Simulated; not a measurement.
# What goes wrong in a band-gap calculation: SnS (Pnma)

How do typical input mistakes show in the output? The test case is SnS (Pnma).

Main program and level: unnamed code; DFT, PBE, plane waves, PAW.

### 1. The starting structure

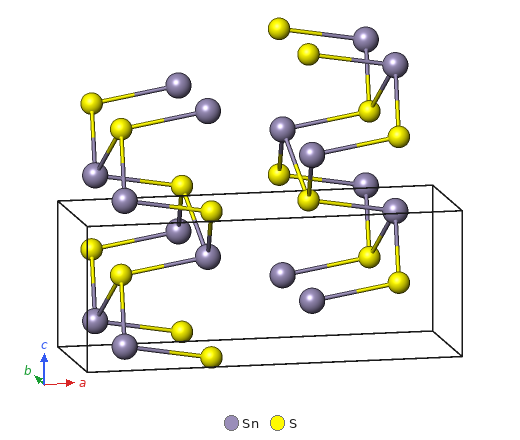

The starting structure, seen slightly off an axis (tin purple, sulfur yellow). 1×2×2 cells are drawn.

Coordinates:

```cif
data_structure
_symmetry_space_group_name_H-M 'P 1'
_symmetry_Int_Tables_number 1
_cell_length_a 11.2000
_cell_length_b 3.9870
_cell_length_c 4.3340
_cell_angle_alpha 90.000
_cell_angle_beta 90.000
_cell_angle_gamma 90.000
_cell_volume 193.53
loop_
_atom_site_label
_atom_site_type_symbol
_atom_site_fract_x
_atom_site_fract_y
_atom_site_fract_z
_atom_site_occupancy
Sn1 Sn 0.11940 0.25000 0.11980 1
Sn2 Sn 0.38060 0.75000 0.61980 1
Sn3 Sn 0.61940 0.25000 0.38020 1
Sn4 Sn 0.88060 0.75000 0.88020 1
S5 S 0.85080 0.25000 0.47930 1
S6 S 0.64920 0.75000 0.97930 1
S7 S 0.35080 0.25000 0.02070 1
S8 S 0.14920 0.75000 0.52070 1
```

The cell and positions come from the Crystallography Open Database and are kept as given unless a step says otherwise. The default PAW set here is soft_2. Its files were made with PBE.

### 2. The sound run: PBE bands

Levels along a band path, at the cheap level, show where the edges lie and whether the meshes to come will hold them.

input.yaml reads:

```yaml
crystal:
  lattice:
    - [11.2, 0.0, 0.0]
    - [0.0, 3.987, 0.0]
    - [0.0, 0.0, 4.334]
  atoms:
    - { symbol: Sn, position: [0.1194, 0.25, 0.1198] }
    - { symbol: Sn, position: [0.3806, 0.75, 0.6198] }
    - { symbol: Sn, position: [0.6194, 0.25, 0.3802] }
    - { symbol: Sn, position: [0.8806, 0.75, 0.8802] }
    - { symbol: S, position: [0.8508, 0.25, 0.4793] }
    - { symbol: S, position: [0.6492, 0.75, 0.9793] }
    - { symbol: S, position: [0.3508, 0.25, 0.0207] }
    - { symbol: S, position: [0.1492, 0.75, 0.5207] }
kpoints:
  mp_grid: { grid: [2, 6, 6] }
  band_path:
    path:
      - [[0.0, 0.0, 0.0], [0.5, 0.0, 0.0], [0.5, 0.5, 0.0], [0.0, 0.5, 0.0], [0.0, 0.0, 0.0], [0.0, 0.0, 0.5], [0.5, 0.0, 0.5], [0.5, 0.5, 0.5], [0.0, 0.5, 0.5], [0.0, 0.0, 0.5]]
      - [[0.5, 0.0, 0.0], [0.5, 0.0, 0.5]]
      - [[0.0, 0.5, 0.0], [0.0, 0.5, 0.5]]
      - [[0.5, 0.5, 0.0], [0.5, 0.5, 0.5]]
    npoints: 10
hamiltonian:
  xc: pbe
scf:
  occupations: { method: fermi_dirac, width: 0.02 }
  n_extra_bands: 6
output:
  eigenvalues: true
  write_density: true
  write_potential: true
  elf: true
  volumetric_format: npy
```

Started as:

```bash
> dft run input.yaml --threads 3 --pin off --max-ram 92160MiB --backend cuda --events-out ev --progress --plain --runs-dir out --devices 1 --max-vram 13GiB
```

Numbers of over 12 decimals in the logs are rounded to 6 here.

The log of the run:

```text
scf.n_extra_bands = 6 over 40 filled bands (N_el = 80.0): the run solves 46 bands
GPUs: using 1 of 1 available (devices: 1).
Engine: dft, x86_64-unknown-linux-gnu
Pseudopotentials: kind: paw
Pseudopotential: Sn, paw, valence charge 14, recommended cutoff 420 eV (normal), Sn.paw
Pseudopotential: S, paw, valence charge 6, recommended cutoff 420 eV (normal), S.paw
Functional definition: PBE
  parameter kappa = 0.804
  parameter beta = 0.066725
  exchange = pbe_x(kappa = kappa, mu = beta*pi^2/3)
  correlation = pbe_c(beta = beta)
device memory: the entry about to start is reckoned to put 3.2 GiB on a device that reports 43.6 GiB free (of which the cap on the GPU budget leaves the run 13.0 GiB)
GPU FFT provider: cuFFT
GPU libraries: cuBLAS 13.8.2, cuFFT 12.4.0, cuSOLVER 12.3.4
Crystal: 8 atoms, lattice volume = 193.532 Å³
Basis set: ecut = 420 eV, 3783 PW (Γ)
Bands: 46, of which v1, the nominal top of the filled ones, is band 40 counted from 1 (39 counted from 0)
Symmetry: 8 space group operations
Space group: Pnma (ITA 62), of the structure as read, at distance tolerance 5.8e-5 Å
k-points: 32 of 72
Non-local potential: Sn, projectors of the file, l = 0: 2, l = 1: 2, l = 2: 2, l = 3: 2
Non-local potential: S, projectors of the file, l = 0: 2, l = 1: 2, l = 2: 2
PAW form: soft (Blöchl's): semilocal exchange-correlation on the pseudo side does not see the compensation charge
PAW one-centre angular grid: Sn, 590 points (default); XC on 64 Gauss nodes
PAW one-centre angular grid: S, 110 points (default); XC on 64 Gauss nodes
Initial density: superposition of atomic densities (neutral atoms: chi_scale 0, normalization atom), corrected by the library's trained network
Initial wavefunctions: pseudopotential atomic-orbital guess
GPU buffer pool allocated for 60750 grid points (all kernels)
GPU transforms: local potential and band sums: pruned to the plane-wave sphere, on 75×27×30
Functional: x = pbe(κ = 0.804, μ = 0.219515), c = pbe(β = 0.066725)
SCF iter   1: F=—  HF=-27708.662742 eV  |F-HF|=—  |Δ(HF+E_count)|=         —  Δρ=1.59e-3  dr2=7.12e-3  ethr=1.77e-3  ⟨swp⟩=8.0  Hψ=6262  notcnv=0
preconditioner: auto → Resta (q_TF=auto, 2.355 Å⁻¹)  ε∞=3.2  [insulator: Δε(μ)=0.835 eV  Ē_g=15.927 eV  σ=0.020 eV  W_gap=1.00  n_scr=48 (ndim 8)  ℏωp=23.9 eV  f_vac=0.000  D(μ)=0.00/eV (n_scr^D=0)  ε∞_Penn≈3.2]
SCF iter   2: F=—  HF=-27708.659161 eV  |F-HF|=—  |Δ(HF+E_count)|=   3.58e-3  Δρ=7.11e-4  dr2=7.38e-4  ethr=8.90e-6  ⟨swp⟩=2.8  Hψ=3235  notcnv=0  defer=32
SCF iter   3: F=—  HF=-27708.659640 eV  |F-HF|=—  |Δ(HF+E_count)|=   4.79e-4  Δρ=3.39e-4  dr2=1.51e-4  ethr=9.23e-7  ⟨swp⟩=2.0  Hψ=2648  notcnv=0  defer=32
SCF iter   4: F=—  HF=-27708.659957 eV  |F-HF|=—  |Δ(HF+E_count)|=   3.17e-4  Δρ=7.98e-5  dr2=9.84e-6  ethr=1.89e-7  ⟨swp⟩=2.0  Hψ=1952  notcnv=0  defer=32
SCF iter   5: F=—  HF=-27708.659928 eV  |F-HF|=—  |Δ(HF+E_count)|=   2.90e-5  Δρ=1.25e-5  dr2=2.66e-7  ethr=1.23e-8  ⟨swp⟩=3.0  Hψ=2720  notcnv=0  defer=32
SCF iter   6: F=-27708.659928 eV  HF=-27708.659928 eV  |F-HF|=1.93e-8  |Δ(HF+E_count)|=   2.07e-7  Δρ=4.07e-6  dr2=2.60e-8  ethr=1.25e-10  ⟨swp⟩=7.9  Hψ=4607  notcnv=0
SCF 1 converged in 6 iterations: F = -27708.659928 eV  dr2 = 2.60e-8
[...]
device memory: the entry about to start is reckoned to put 2.9 GiB on a device that reports 54.0 GiB free (of which the cap on the GPU budget leaves the run 13.0 GiB)
NSCF: frozen V_eff on 124 k-points
SCF converged after 6 iterations
Free energy (F): -27708.659928 eV
Harris-Foulkes:  -27708.659928 eV  (|F-HF|=1.93e-8)
Internal energy: -27708.659928 eV  (E = F + TS)
E sigma→0 (E₀):  -27708.659928 eV
Fermi energy:    8.656579 eV
--- Per-component energies (eV) ---
  E_band       = -404.401759
  E_kinetic    = 1169.336215
  E_local      = -4299.851483  (includes V_loc(G=0)·N_el)
  E_nonlocal   = -16.180061
  E_hartree    = 2451.399988
  E_xc         = -1921.448271
  E_vxc        = -736.194805  (∫ρ·V_xc dr)
  E_paw        = -18936.445670  (= ΣΔE_a)
  E_vpaw       = -1424.312041  (= ΣTr[D̂ρ^β])
  E_aug_tail   = 0.000005  (compensation charges beyond the density's cutoff)
  E_ewald      = -6155.470652
  E_smearing   = -0.000000  (= −TS)
  E_closure    = -0.000000  (closes the sum)
  Σ components = -27708.659928   (vs F -27708.659928, Δ=0.00e0)
--- Band table (eV; the first three rows and the last of 32) ---
  k-point 0: bands = [... 36 lower, 6.3707, 7.0901, 7.4852, 7.7476, 9.2228, 11.2099, 11.2556, 11.3259, ... 2 higher]
  k-point 1: bands = [... 36 lower, 6.5281, 7.1666, 7.6078, 7.7486, 9.3977, 10.3822, 11.3090, 11.3590, ... 2 higher]
  k-point 2: bands = [... 36 lower, 6.8623, 7.7240, 7.7466, 8.1754, 9.4699, 10.0906, 10.1473, 10.5241, ... 2 higher]
  k-point 31: bands = [... 36 lower, 6.6244, 6.6244, 6.6244, 6.6244, 10.9280, 10.9280, 10.9280, 10.9280, ... 2 higher]
```

Run time: 13 s. Hardware: 1 × NVIDIA H100 80GB HBM3 (shared by 6 runs) with 3 threads of AMD EPYC 7R13 (Zen 3), shared host; peak memory 1 GiB.

Numbers from this step:

| Item | Value |
| --- | --- |
| filled bands | 40 |
| gap | 0.7719 eV |
| valence top at | k = (0.000, 0.000, 0.450) |
| conduction bottom at | k = (0.000, 0.333, 0.000) |
| least direct gap | 0.9329 eV |

The gap is indirect, with the least direct gap 0.16 eV higher.

### 3. Faulty input 1

input.yaml, the sections that differ from step 2:

```yaml
kpoints:
  mp_grid: { grid: [3, 3, 3] }
output:
  eigenvalues: true
# crystal, hamiltonian, scf: as in step 2
```

The log of the run:

```text
[...]
GPUs: using 1 of 1 available (devices: 1).
[...]
GPU FFT provider: cuFFT
GPU libraries: cuBLAS 13.8.2, cuFFT 12.4.0, cuSOLVER 12.3.4
Crystal: 8 atoms, lattice volume = 193.532 Å³
Basis set: ecut = 420 eV, 3783 PW (Γ)
Bands: 46, of which v1, the nominal top of the filled ones, is band 40 counted from 1 (39 counted from 0)
[... 1 set-up line left out ...]
[...]
k-points: 8 of 27
[...]
GPU buffer pool allocated for 60750 grid points (all kernels)
[...]
SCF iter   1: F=—  HF=-27708.687686 eV  |F-HF|=—  |Δ(HF+E_count)|=         —  Δρ=1.57e-3  dr2=5.01e-3  ethr=1.77e-3  ⟨swp⟩=7.0  Hψ=1494  notcnv=0
[...]
SCF iter   6: F=-27708.686212 eV  HF=-27708.686212 eV  |F-HF|=1.31e-8  |Δ(HF+E_count)|=   1.74e-7  Δρ=3.37e-6  dr2=2.34e-8  ethr=1.25e-10  ⟨swp⟩=8.0  Hψ=1111  notcnv=0
SCF 1 converged in 6 iterations: F = -27708.686212 eV  dr2 = 2.34e-8
[...]
SCF converged after 6 iterations
Free energy (F): -27708.686212 eV
[...]
Internal energy: -27708.686212 eV  (E = F + TS)
E sigma→0 (E₀):  -27708.686212 eV
Fermi energy:    8.622810 eV
[...]
--- Band table (eV; the first three rows and the last of 8) ---
  k-point 0: bands = [... 36 lower, 6.3792, 7.0853, 7.4815, 7.7449, 9.2163, 11.2128, 11.2615, 11.3284, ... 2 higher]
  k-point 1: bands = [... 36 lower, 6.8587, 7.7219, 7.7452, 8.1755, 9.4684, 10.0870, 10.1460, 10.5182, ... 2 higher]
  k-point 2: bands = [... 36 lower, 6.8132, 7.3658, 7.3941, 8.0908, 9.0699, 10.0118, 10.2495, 10.2660, ... 2 higher]
  k-point 7: bands = [... 36 lower, 6.1341, 6.5677, 6.9762, 7.3286, 10.1438, 11.0106, 11.2705, 11.3165, ... 2 higher]
```

It took 7 s on 1 × NVIDIA H100 80GB HBM3 (shared by 6 runs) with 3 threads; peak memory 0.92 GiB.

It printed:

- Fermi energy: 8.623 eV
- gap: 0.8944 eV
- least direct gap: 0.9791 eV

**Question.** What is the fault?

The run ended normally, though the input holds a fault or crude settings.

The fault: gap read off a coarse mesh, no band path. The gap is then the least over a few points, which may miss the edges; the density is rough too. The gap by band count reads 0.89 eV against 0.77 eV.

### 4. Faulty input 2

input.yaml, the sections that differ from step 3:

```yaml
kpoints:
  mp_grid: { grid: [2, 6, 6] }
  band_path:
    path:
      - [0.0, 0.0, 0.0]
      - [0.5, 0.0, 0.0]
      - [0.5, 0.5, 0.0]
      - [0.0, 0.5, 0.0]
      - [0.0, 0.0, 0.5]
      - [0.5, 0.0, 0.5]
      - [0.5, 0.5, 0.5]
      - [0.0, 0.5, 0.5]
      - [0.0, 0.0, 0.45]
      - [0.0, 0.3333333333, 0.0]
      - [0.0, 0.3, 0.0]
    npoints: 1
scf:
  occupations: { method: fermi_dirac, width: 0.05 }
  n_extra_bands: 6
  max_iter: 60
total_charge: -1
# crystal, hamiltonian, output: as in step 3
```

The log of the run:

```text
[...]
GPUs: using 1 of 1 available (devices: 1).
[...]
GPU FFT provider: cuFFT
GPU libraries: cuBLAS 13.8.2, cuFFT 12.4.0, cuSOLVER 12.3.4
Crystal: 8 atoms, lattice volume = 193.532 Å³
Basis set: ecut = 420 eV, 3783 PW (Γ)
Bands: 47, of which v1, the nominal top of the filled ones, is band 41 counted from 1 (40 counted from 0)
[... 1 set-up line left out ...]
[...]
k-points: 32 of 72
[...]
GPU buffer pool allocated for 60750 grid points (all kernels)
[...]
SCF iter   1: F=—  HF=-27699.757178 eV  |F-HF|=—  |Δ(HF+E_count)|=         —  Δρ=2.31e-2  dr2=1.08e0  ethr=1.77e-3  ⟨swp⟩=8.4  Hψ=6409  notcnv=0
[...]
SCF iter   9: F=-27699.204482 eV  HF=-27699.204482 eV  |F-HF|=2.71e-9  |Δ(HF+E_count)|=   3.92e-8  Δρ=1.84e-6  dr2=9.63e-9  ethr=1.23e-10  ⟨swp⟩=5.0  Hψ=4487  notcnv=0
SCF 1 converged in 9 iterations: F = -27699.204482 eV  dr2 = 9.63e-9
[...]
NSCF: frozen V_eff on 11 k-points
SCF converged after 9 iterations
Free energy (F): -27699.204482 eV
[...]
Internal energy: -27699.186761 eV  (E = F + TS)
E sigma→0 (E₀):  -27699.195622 eV
Entropy (-TS):   -0.017722 eV (-2.215 meV/atom)
Fermi energy:    9.659640 eV
[...]
--- Band table (eV; the first three rows and the last of 32) ---
  k-point 0: bands = [... 37 lower, 7.0308, 7.4205, 7.6876, 9.1406, 11.0824, 11.1286, 11.2370, 11.5473, ... 2 higher]
  k-point 1: bands = [... 37 lower, 7.1022, 7.5511, 7.6883, 9.3135, 10.2870, 11.1940, 11.2711, 11.3057, ... 2 higher]
  k-point 2: bands = [... 37 lower, 7.6624, 7.6944, 8.1175, 9.3692, 10.0114, 10.0504, 10.4540, 10.7406, ... 2 higher]
  k-point 31: bands = [... 37 lower, 6.5608, 6.5608, 6.5608, 10.8365, 10.8365, 10.8365, 10.8365, 12.7185, ... 2 higher]
```

Run time: 6 s. Hardware: 1 × NVIDIA H100 80GB HBM3 (shared by 6 runs) with 3 threads; peak memory 0.96 GiB; 5.4 s of CPU time.

It printed:

| Item | Value |
| --- | --- |
| Fermi energy | 9.660 eV |

Question: What is the fault?

The run ended normally, though the input holds a fault or crude settings.

The fault: a charged cell. The added or removed charge fills or empties states, and the cell is no longer the neutral crystal; it is another system.

### 5. Faulty input 3

input.yaml, the sections that differ from step 4:

```yaml
kpoints:
  mp_grid: { grid: [2, 6, 6] }
scf:
  occupations: { method: fixed }
  n_extra_bands: 6
  mixing_beta: 0.3
# crystal, hamiltonian, output: as in step 4
# total_charge: removed
```

Started as:

```bash
> dft run input.yaml --threads 3 --pin off --max-ram 92160MiB --backend cpu --events-out ev --progress --plain --runs-dir out
```

The log of the run:

```text
Error: YAML parse error: error: line 22 column 3: unknown field `mixing_beta`, expected one of max_iter, algorithm, n_extra_bands, self_checks, convergence, lower_state_search, omitted_lower_state_checks, lower_solution_reach, mixing, occupations, eigensolver, initial_density, exx
  --> <input>:22:3
   |
20 |   occupations: { method: fixed }
21 |   n_extra_bands: 6
22 |   mixing_beta: 0.3
   |   ^ unknown field `mixing_beta`, expected one of max_iter, algorithm, n_extra_bands, self_checks, convergence, lower_state_search, omitted_lower_state_checks, lower_solution_reach, mixing, occupations, eigensolver, initial_density, exx
23 | output:
24 |   eigenvalues: true
   |
```

Wall time 0.04 s (3 threads); peak memory 0.027 GiB.

**Question.** What is the fault?

The run ended with an error.

The program's message: “Error: YAML parse error: error: line 22 column 3: unknown field `mixing_beta`, expected one of max_iter, algorithm, n_extra_bands, self_checks, convergence, lower_state_search, omitted_lower_state_che …”

The fault: a key or word of another program. The word belongs to another program; here the wavefunction cutoff is basis.ecutwfc, the mesh kpoints.mp_grid and the screened hybrid hse06.

### 6. Summary of results

| Item | Value |
| --- | --- |
| sound run | gap 0.77 eV |
| gap read off a coarse mesh, no band path | converged, gap 0.89 eV |
| a charged cell | converged |
| a key or word of another program | refused |

In words: 1 of the 3 faulty inputs ran to the end and printed a gap: a normal exit is no proof of a sound input, and warnings, forces and pressure in the log are worth a look.

[Paths, hosts, dates, memory and timing lines, banners, echoed tables and standing remarks are left out of the program output.]

[Logs are printed without paths, hosts, clocks, repeated set-up lines and the standing remarks that a program may print on its own settings, such as how far it seeks lower states.]

[Runs of the session that timed out or met a known fault of the program may be left out.]

[Cells called generated may have been cut or substituted from an entry of the Crystallography Open Database or the Materials Project.]

[Hosts, paths, dates, database ids (printed as entryN), source tags and the programs' standing remarks are cut or masked in the printed files.]
